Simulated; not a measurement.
# Single-point calculation of NaWO₄ (charge +1)

- system: NaWO₄ (12 atoms in the cell, total charge +1)
- method: DFT, PBE, dispersion d3bj, plane waves, norm-conserving potentials, Ueff = 6.2 eV on W d, spin-polarised

The structure derives from an entry of the Crystallography Open Database. Figures and captions count atoms from 1; the log counts them from 0 in places.

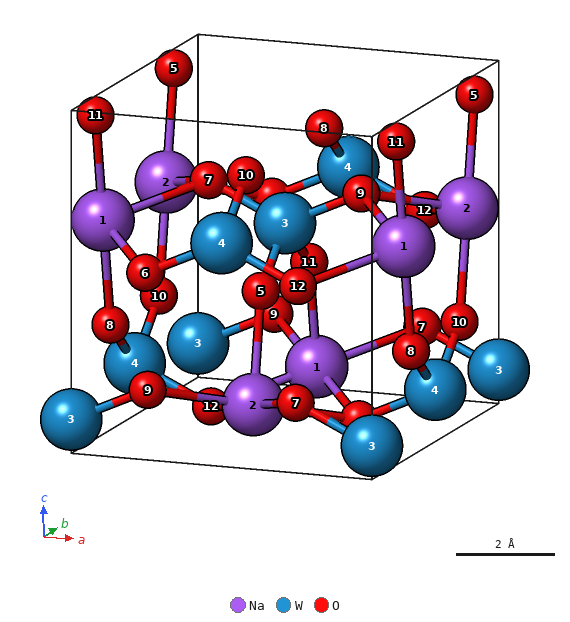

Fig. 1: The input geometry (ball-and-stick view of the cell 2 times as large as that of the calculation, set on its symmetry axes, seen slightly off an axis; atoms are numbered from 1 in the order of the input).

## Input file
```yaml
crystal:
  lattice:
    - [0.245176203, 3.5975065328, 4.892358286]
    - [5.137534489, -1.0e-10, 5.137534489]
    - [4.892358286, 3.5975065328, 0.245176203]
  atoms:
    - { symbol: Na, position: [0.625, 0.625, 0.625] }
    - { symbol: Na, position: [0.625, 0.125, 0.625] }
    - { symbol: W, position: [0.0987295819, -0.0987295819, 0.0987295819] }
    - { symbol: W, position: [0.1512704181, 0.3487295819, 0.1512704181] }
    - { symbol: O, position: [0.943274948, 0.8655867504, 0.943274948], spin: 0.13 }
    - { symbol: O, position: [0.7915527064, 0.4545817698, 0.299283754], spin: 0.4 }
    - { symbol: O, position: [0.950716246, 0.7954182302, 0.4584472936], spin: 0.4 }
    - { symbol: O, position: [0.306725052, 1.0021366463, 0.306725052], spin: 0.13 }
    - { symbol: O, position: [0.4584472936, 0.7954182302, 0.950716246], spin: 0.4 }
    - { symbol: O, position: [0.306725052, 0.3844132496, 0.306725052], spin: 0.13 }
    - { symbol: O, position: [0.943274948, 0.2478633537, 0.943274948], spin: 0.13 }
    - { symbol: O, position: [0.299283754, 0.4545817698, 0.7915527064], spin: 0.4 }
basis:
  ecutwfc: 420
kpoints:
  mp_grid: { grid: [6, 6, 6] }
hamiltonian:
  xc: pbe
  dispersion: d3bj
  hubbard: { sites: [{ species: W, l: d, u_eff: 6.2 }] }
  pseudopotentials: { kind: nc }
scf:
  occupations: { method: gaussian, width: 0.1 }
output:
  forces: true
  eigenvalues: true
  stress: true
magnetization:
  spin_polarized: true
total_charge: 1
```

Run on 2 threads of Arm Neoverse V2, 24 GiB of memory available, shared host.

Launch command:
```bash
dft run input.yaml --threads 2 --pin off --max-ram 5120MiB --backend cpu --events-out ev --progress --plain --runs-dir out
```

## What the program printed
```
Warning: basis.ecutwfc = 420 eV is below the records' recommended 1240 eV, and the density's cutoff is lower with it unless basis.ecutrho_ratio is high enough to keep the records' density cutoff: compare with a run at a higher cutoff
Engine: dft, aarch64-unknown-linux-gnu
Pseudopotentials: kind: nc
Pseudopotential: Na, nc, valence charge 9, recommended cutoff 1197.300995 eV (normal), Na.nc.paw
Pseudopotential: W, nc, valence charge 14, recommended cutoff 1006.821291 eV (normal), W.nc.paw (PseudoDojo's, or run here from an input of PseudoDojo's: the run reads no file of this project's for it)
Pseudopotential: O, nc, valence charge 6, recommended cutoff 1240 eV (normal), O.nc.paw
Functional definition: PBE
  parameter kappa = 0.804
  parameter beta = 0.06672455060314922
  exchange = pbe_x(kappa = kappa, mu = beta*pi^2/3)
  correlation = pbe_c(beta = beta)
Crystal: 12 atoms, lattice volume = 171.781 Å³
Basis set: ecut = 420 eV, 3311 PW (Γ), exchange–correlation on 90×100×90 points (8 copies of the dense FFT grid, shifted against one another)
Bands: 60, of which v1, the nominal top of the filled ones, is band 47 counted from 1 (46 counted from 0)
Symmetry: 8 space group operations
Space group: Imma (ITA 74), of the structure as read, at distance tolerance 5.6e-5 Å
Magnetic group: BNS 74.554 (UNI 652), of the structure as read, at distance tolerance 5.6e-5 Å
k-points: 46 of 216
Non-local potential: Na, projectors of the file, l = 0: 2, l = 1: 2
Non-local potential: W, projectors of the file, l = 0: 2, l = 1: 2, l = 2: 2, l = 3: 2
Non-local potential: O, projectors of the file, l = 0: 2, l = 1: 2, l = 2: 1
Initial density: superposition of atomic densities (chi_scale 0.1, normalization cell, long waves kept (reshape's long-wave potential 0.06 eV rms))
Starting moments: Σ|m| = 2.12 μB on 8 of 12 sites
Initial wavefunctions: pseudopotential atomic-orbital guess
Functional: x = pbe(κ = 0.804, μ = 0.2195149727645171), c = pbe(β = 0.06672455060314922)
SCF iter   1: F=—  HF=-10152.248842 eV  |F-HF|=—  |Δ(HF+E_count)|=         —  Δρ=1.29e-1 (↑1.29e-1 ↓1.20e-1)  dr2=3.09e1  dr2_m=1.62e-1  M=1.191 μB ∫|m|=1.421 μB  β_m=0.30  ethr=3.10e-3  ⟨swp⟩=6.1  Hψ=23475  notcnv=0  defer=1
preconditioner: auto → Kerker (q_TF=auto, 2.463 Å⁻¹)  [metal: Δε(μ)=0.002 eV  Ē_g=11.932 eV  σ=0.100 eV  W_gap=0.01  n_scr=46 (ndim 8)  ℏωp=22.1 eV  f_vac=0.012  D(μ)=5.63/eV (n_scr^D=42)]
spin=Collinear: Kerker preconditioning applied to the charge; magnetization (m = ρ↑ − ρ↓) channel mixes plain (no charge-response kernel on spin).
SCF iter   2: F=—  HF=-10146.976749 eV  |F-HF|=—  |Δ(HF+E_count)|=    5.27e0  Δρ=8.30e-2 (↑8.30e-2 ↓7.98e-2)  dr2=1.10e1  dr2_m=7.34e-2  M=1.565 μB ∫|m|=1.759 μB  β_m=0.30  ethr=3.10e-3  ⟨swp⟩=2.3  Hψ=10117  notcnv=0  defer=573
SCF iter   3: F=—  HF=-10145.033393 eV  |F-HF|=—  |Δ(HF+E_count)|=    1.94e0  Δρ=3.31e-2 (↑3.31e-2 ↓3.19e-2)  dr2=3.33e0  dr2_m=7.19e-2  M=2.017 μB ∫|m|=2.199 μB  β_m=1.00  ethr=3.10e-3  ⟨swp⟩=2.5  Hψ=9776  notcnv=0  defer=573
SCF iter   4: F=—  HF=-10144.398215 eV  |F-HF|=—  |Δ(HF+E_count)|=   6.35e-1  Δρ=7.65e-3 (↑7.65e-3 ↓7.58e-3)  dr2=6.34e-1  dr2_m=1.54e-2  M=2.204 μB ∫|m|=2.483 μB  β_m=1.00  ethr=3.10e-3  ⟨swp⟩=2.2  Hψ=6927  notcnv=0  defer=599
SCF iter   5: F=—  HF=-10144.296369 eV  |F-HF|=—  |Δ(HF+E_count)|=   1.02e-1  Δρ=9.46e-3 (↑9.46e-3 ↓7.67e-3)  dr2=3.88e-1  dr2_m=4.34e-2  M=2.701 μB ∫|m|=3.026 μB  β_m=1.00  ethr=6.81e-4  ⟨swp⟩=1.2  Hψ=4938  notcnv=0  defer=599
SCF iter   6: F=—  HF=-10144.263542 eV  |F-HF|=—  |Δ(HF+E_count)|=   3.28e-2  Δρ=7.38e-3 (↑7.38e-3 ↓6.39e-3)  dr2=2.17e-1  dr2_m=2.00e-2  M=2.914 μB ∫|m|=3.330 μB  β_m=1.00  ethr=4.18e-4  ⟨swp⟩=1.1  Hψ=4932  notcnv=0  defer=599
SCF iter   7: F=—  HF=-10144.220152 eV  |F-HF|=—  |Δ(HF+E_count)|=   4.34e-2  Δρ=5.96e-3 (↑2.55e-3 ↓5.96e-3)  dr2=8.07e-2  dr2_m=8.35e-3  M=2.899 μB ∫|m|=3.389 μB  β_m=0.30  ethr=2.34e-4  ⟨swp⟩=2.0  Hψ=9644  notcnv=0  defer=599
SCF iter   8: F=—  HF=-10144.215784 eV  |F-HF|=—  |Δ(HF+E_count)|=   4.37e-3  Δρ=3.04e-3 (↑2.07e-3 ↓3.04e-3)  dr2=1.41e-2  dr2_m=5.01e-3  M=2.972 μB ∫|m|=3.484 μB  β_m=0.30  ethr=8.68e-5  ⟨swp⟩=1.1  Hψ=6050  notcnv=0  defer=596
Mixer restart at iter 8: flushing history
spin-set hold released at iteration 8 (site moments contracting): the magnetisation degrees of freedom join the quasi-Newton model from the next iteration; the mixer history was flushed
SCF iter   9: F=—  HF=-10144.219260 eV  |F-HF|=—  |Δ(HF+E_count)|=   3.48e-3  Δρ=2.25e-3 (↑1.76e-3 ↓2.25e-3)  dr2=8.36e-3  dr2_m=3.62e-3  M=2.985 μB ∫|m|=3.521 μB  β_m=0.65  ethr=1.52e-5  ⟨swp⟩=1.0  Hψ=5155  notcnv=0  defer=596
SCF iter  10: F=—  HF=-10144.228604 eV  |F-HF|=—  |Δ(HF+E_count)|=   9.34e-3  Δρ=1.16e-3 (↑5.61e-4 ↓1.16e-3)  dr2=4.33e-3  dr2_m=5.59e-4  M=2.998 μB ∫|m|=3.637 μB  β_m=0.64  ethr=8.99e-6  ⟨swp⟩=2.2  Hψ=9058  notcnv=0  defer=596
SCF iter  11: F=—  HF=-10144.229201 eV  |F-HF|=—  |Δ(HF+E_count)|=   5.97e-4  Δρ=4.86e-4 (↑3.08e-4 ↓4.86e-4)  dr2=6.30e-4  dr2_m=1.55e-4  M=2.999 μB ∫|m|=3.678 μB  β_m=0.82  ethr=4.66e-6  ⟨swp⟩=2.0  Hψ=7098  notcnv=0  defer=596
SCF iter  12: F=—  HF=-10144.229435 eV  |F-HF|=—  |Δ(HF+E_count)|=   2.35e-4  Δρ=2.38e-4 (↑2.20e-4 ↓2.38e-4)  dr2=2.32e-4  dr2_m=4.71e-5  M=2.999 μB ∫|m|=3.703 μB  β_m=0.91  ethr=6.77e-7  ⟨swp⟩=2.6  Hψ=9000  notcnv=0  defer=596
SCF iter  13: F=—  HF=-10144.229493 eV  |F-HF|=—  |Δ(HF+E_count)|=   5.80e-5  Δρ=1.70e-4 (↑5.55e-5 ↓1.70e-4)  dr2=9.89e-5  dr2_m=8.79e-6  M=2.999 μB ∫|m|=3.722 μB  β_m=0.95  ethr=2.50e-7  ⟨swp⟩=2.9  Hψ=8531  notcnv=0  defer=596
SCF iter  14: F=—  HF=-10144.229835 eV  |F-HF|=—  |Δ(HF+E_count)|=   3.42e-4  Δρ=3.53e-5 (↑3.39e-5 ↓3.53e-5)  dr2=1.32e-5  dr2_m=2.92e-7  M=2.999 μB ∫|m|=3.728 μB  β_m=0.95  ethr=1.06e-7  ⟨swp⟩=2.0  Hψ=6899  notcnv=0  defer=597
SCF iter  15: F=—  HF=-10144.229833 eV  |F-HF|=—  |Δ(HF+E_count)|=   1.41e-6  Δρ=8.68e-6 (↑8.67e-6 ↓8.68e-6)  dr2=5.89e-7  dr2_m=5.29e-8  M=2.999 μB ∫|m|=3.728 μB  β_m=0.98  ethr=1.42e-8  ⟨swp⟩=2.1  Hψ=7148  notcnv=0  defer=597
iter 16 did not close the SCF: its close was put off for a magnetic moment that had not settled (scf_convergence_deferred on its scf_iter line)
SCF iter  16: F=-10144.229833 eV  HF=-10144.229833 eV  |F-HF|=1.27e-8  |Δ(HF+E_count)|=   4.66e-8  Δρ=4.40e-6 (↑3.16e-6 ↓4.40e-6)  dr2=4.40e-8  dr2_m=1.52e-8  M=2.999 μB ∫|m|=3.728 μB  β_m=0.99  ethr=1.08e-10  ⟨swp⟩=11.8  Hψ=26474  notcnv=0
SCF iter  17: F=-10144.229834 eV  HF=-10144.229833 eV  |F-HF|=2.21e-9  |Δ(HF+E_count)|=   3.24e-8  Δρ=9.66e-7 (↑9.09e-7 ↓9.66e-7)  dr2=5.76e-9  dr2_m=6.39e-10  M=2.999 μB ∫|m|=3.727 μB  ethr=4.74e-11  ⟨swp⟩=2.0  Hψ=17503  notcnv=0
WARN: dispersion: an atom stands within reach of a switch of its C6 between two reference coordination numbers of its element: through that C6 alone, e_disp changes by 0.025 eV or more while the distances to its neighbours run over a stretch of 0.05 Å that contains this geometry (sites counted from 0 in the run's list of atoms or, in a supercell that it derives, in that cell's: here a list of 12) — site 2 (W): coordination number 6.360 (about 5.97 to 6.75 with every neighbour 0.05 Å farther or nearer), switch near 6.422 between the references 1.929 (weight 0.99) and 10.915 (weight 0.01), e_disp changing by some 0.11 eV; site 3 (W): coordination number 6.360 (about 5.97 to 6.75 with every neighbour 0.05 Å farther or nearer), switch near 6.422 between the references 1.929 (weight 0.99) and 10.915 (weight 0.01), e_disp changing by some 0.11 eV; some 0.23 eV in sum. This is how the published method behaves, and the energy and the forces stay consistent. Where you compare this geometry's total energy with another's, compare their components.e_disp too, and, where the geometries are yours to choose, keep both on one side of the switch, which a site's coordination number tells: a relaxation that ends in reach of it can search the other side under relax.adjacent_minimum: search, except where no move that the cell, the constraints and the symmetry allow carries the atom there
SCF 1 converged in 17 iterations: F = -10144.229834 eV  dr2 = 5.76e-9
```

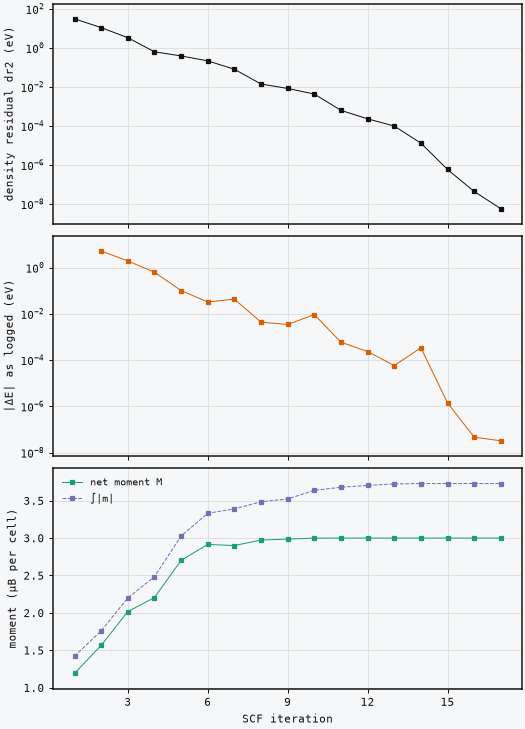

Fig. 2: Convergence of the self-consistent field: density residual dr2, size of the energy change and magnetic moment against the SCF iteration. The residual falls at every step. The net moment goes from 1.2 to 3.0 μB per cell.

```
SCF converged after 17 iterations
Magnetization: 2.9992 μB (47.9996 up, 45.0004 down)
Absolute magnetization: 3.7272 μB (∫|ρ↑−ρ↓|)
Spin contamination: 0.0397 ħ² per cell (⟨S²⟩ above its minimum at these occupations)
Per-site moments (μB) at R_I (Å): [(0.0024187853964365976, 0.9609533988233895), (0.0024187853964367815, 0.9609533988233895), (-0.07209313769039737, 0.7355473002354634), (-0.07209313769039741, 0.7355473002354633), (0.23091782423964965, 0.7355473002354634), (0.4359844153122022, 0.7565423895451713), (0.43598441531220183, 0.7565423895451716), (0.23091782423964957, 0.7355473002354633), (0.4359844153122021, 0.7565423895451714), (0.23091782423964965, 0.7355473002354639), (0.23091782423964977, 0.7355473002354636), (0.43598441531220183, 0.7565423895451716)]
Free energy (F): -10144.229834 eV
Harris-Foulkes:  -10144.229833 eV  (|F-HF|=2.21e-9)
Internal energy: -10144.202864 eV  (E = F + TS)
E sigma→0 (E₀):  -10144.216349 eV
Entropy (-TS):   -0.026970 eV (-2.247 meV/atom)
Fermi energy:    4.531807 eV
--- Per-component energies (eV) ---
  E_band       = -1209.840508
  E_kinetic    = 4530.496043
  E_local      = -9080.071777  (includes V_loc(G=0)·N_el)
  E_nonlocal   = -153.266314
  E_hartree    = 2769.377467
  E_xc         = -2219.448002
  E_vxc        = -2051.234010  (∫ρ·V_xc dr)
  E_hubbard    = 14.565707  (on-site DFT+U / exact-exchange correction)
  E_vhub       = 5.479191  (the Hubbard potential's part of the band-sum identity)
  E_ewald      = -6003.842621
  E_disp       = -2.013367  (pairwise vdW)
  E_smearing   = -0.026970  (= −TS)
  E_closure    = 0.000000  (closes the sum)
  E_deformation_potential = 12.910998  (in the stress; not in F)
  Σ components = -10144.229834   (vs F -10144.229834, Δ=0.00e0)
--- Forces (eV/Å), atoms counted from 1 ---
  atom   1  Na     0.00000000     0.00000000     0.00000000
  atom   2  Na     0.00000000     0.00000000     0.00000000
  atom   3  W      0.00000000     0.99221196     0.00000000
  atom   4  W     -0.00000000    -0.99221196    -0.00000000
  atom   5  O     -1.19622729    -1.35987174    -1.19622729
  atom   6  O      0.90163157    -1.29136421    -0.90163157
  atom   7  O      0.90163157     1.29136421    -0.90163157
  atom   8  O     -1.19622729     1.35987174    -1.19622729
  atom   9  O     -0.90163157     1.29136421     0.90163157
  atom  10  O      1.19622729     1.35987174     1.19622729
  atom  11  O      1.19622729    -1.35987174     1.19622729
  atom  12  O     -0.90163157    -1.29136421     0.90163157
  max |Σ_I F_I| component: 3.33e-16 eV/Å
--- Stress (GPa, compression-positive) ---
       12.727526      -0.000000       0.328680
       -0.000000       8.909744      -0.000000
        0.328680      -0.000000      12.727526
  P = ⅓ Tr σ = 11.4549 GPa (114.549 kbar)
--- Band table (eV; the first three rows and the last of 92) ---
  k-point 0 ↑: bands = ["-69.1599", "-69.1576", "-51.0929", "-51.0903", "-33.8282", "-33.7650", "-33.7591", "-33.7570", "-33.7070", "-33.6934", "-15.8807", "-15.8255", "-15.7888", "-15.7588", "-15.7026", "-15.6097", "-15.6034", "-15.0096", "-14.9796", "-14.8931", "-14.7535", "-14.6856", "-14.6251", "-14.4723", "0.1232", "0.3707", "0.3752", "0.4547", "0.7030", "0.7689", "1.1733", "1.4513", "1.7426", "1.9707", "2.1089", "2.1255", "2.2452", "2.3514", "2.4143", "2.6925", "3.1656", "3.7051", "3.7584", "3.8774", "3.9596", "4.1883", "4.2159", "4.3486", "8.8602", "9.3521", "9.4815", "9.8627", "9.9156", "10.8628", "11.2176", "11.3878", "12.1017", "12.4688", "12.7396", "14.9175"]
  k-point 1 ↑: bands = ["-69.1789", "-69.1745", "-51.0958", "-51.0955", "-33.8323", "-33.7734", "-33.7631", "-33.7626", "-33.7075", "-33.7001", "-15.9835", "-15.9353", "-15.9173", "-15.8860", "-15.8036", "-15.6793", "-15.6610", "-15.1661", "-14.9527", "-14.8034", "-14.7717", "-14.6942", "-14.6726", "-14.5107", "0.1634", "0.2912", "0.3766", "0.3911", "0.6334", "0.8447", "1.1537", "1.3249", "1.6655", "1.9233", "1.9826", "2.1632", "2.2637", "2.3774", "2.5161", "2.7186", "3.0182", "3.5800", "3.6572", "3.8199", "3.8805", "4.1079", "4.1566", "4.2259", "8.9335", "9.3648", "9.5132", "9.8999", "10.0129", "10.8013", "11.0888", "11.3207", "12.1068", "12.5063", "12.6949", "14.4949"]
  k-point 2 ↑: bands = ["-69.1880", "-69.1695", "-51.0967", "-51.0952", "-33.8344", "-33.7740", "-33.7631", "-33.7617", "-33.7047", "-33.7028", "-16.0356", "-16.0001", "-15.9248", "-15.9082", "-15.8290", "-15.6361", "-15.4746", "-15.3106", "-14.9046", "-14.7931", "-14.7869", "-14.6810", "-14.6754", "-14.5754", "0.2330", "0.3039", "0.3187", "0.4306", "0.6448", "0.8978", "0.9580", "1.2728", "1.6805", "1.8663", "1.9719", "2.1782", "2.3710", "2.5119", "2.8157", "2.8366", "2.8866", "3.3073", "3.5439", "3.7881", "3.8262", "4.0629", "4.1575", "4.1707", "9.0538", "9.3620", "9.5969", "9.8941", "10.4098", "10.7514", "11.0519", "11.2441", "12.1583", "12.5200", "12.6470", "13.5405"]
  k-point 45 ↓: bands = ["-69.2738", "-69.2642", "-51.0942", "-51.0931", "-33.9441", "-33.8855", "-33.8782", "-33.8757", "-33.8116", "-33.8041", "-16.0834", "-15.9496", "-15.9426", "-15.8243", "-15.6859", "-15.6173", "-14.8895", "-14.6126", "-14.3715", "-14.2912", "-14.2745", "-14.2537", "-14.0192", "-13.7018", "0.1249", "0.2745", "0.3325", "1.0332", "1.3210", "1.3424", "1.3692", "1.6212", "1.9168", "1.9250", "2.3798", "2.6836", "2.8042", "3.2600", "3.4388", "3.4409", "3.4946", "3.6972", "3.7259", "3.9095", "4.3096", "4.7400", "4.8596", "5.5085", "8.7489", "9.2714", "9.7934", "10.0483", "10.9011", "11.0618", "11.1449", "11.6390", "11.7737", "12.3466", "13.4611", "13.7642"]
Occupation matrices written to [file]
```

## Results in brief

| quantity | value |
| --- | --- |
| outcome | converged |
| space group (tolerance 0.01 Å) | Imma (74) |
| electrons treated | 93 |
| free energy | −10144.2298 eV |
| Fermi energy | 4.532 eV |
| gap on the k-point mesh | none (metallic) |
| net moment of the cell | 3.00 μB |
| integrated absolute moment | 3.73 μB |
| pressure | 11.45 GPa |
| largest force (length of the vector) | 2.171 eV/Å |
| wall time | 40 s (CPU time 79 s) |
| peak memory | 1.1 GiB |

## Notes

Settings chosen away from the usual ones: hamiltonian.pseudopotentials set to {"kind": "nc"}; total_charge set to 1. These settings are looser than, or depart from, a standard set-up, so the numbers are not reference values for this system. Notes on the run: the cutoff is below the recommended one. Spin–orbit coupling is left out, which matters for W.
